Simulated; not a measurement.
# A hop: Li_i in YPO₄

A Li interstitial in YPO₄ (I4₁/amd), in a supercell of 48 atoms with charge +1. A path for a Li atom between two relaxed sites was found by the nudged elastic band method with five images, the highest of which climbs to the saddle (PBEsol). Points are images; the line only guides the eye.

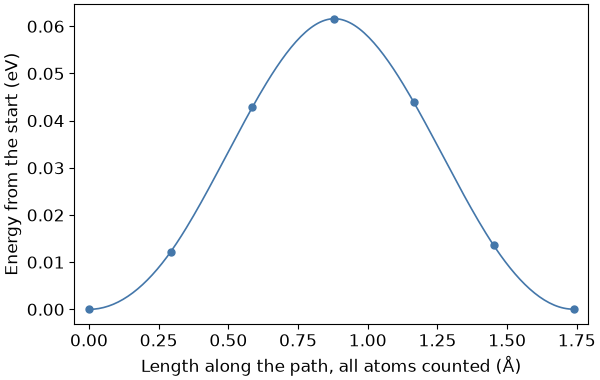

The barrier is 0.06 eV, the same both ways to within 0.01 eV. At the highest image the moving Li atom is 1.86 Å from its nearest neighbour, an O atom, against 1.88 Å at the start. With an assumed attempt frequency of 10¹³ per second, that means about 1.7 × 10¹² hops per second at 400 K. Charged cells stand in a uniform background.

Values given without a source come from calculations.

Run time: 2.6 min on 4 threads of Arm Neoverse V1, shared host (nudged elastic band, PBEsol, LiY8P8O32, 49 atoms, charge +1, k-mesh 1×1×1, cutoff 420 eV).
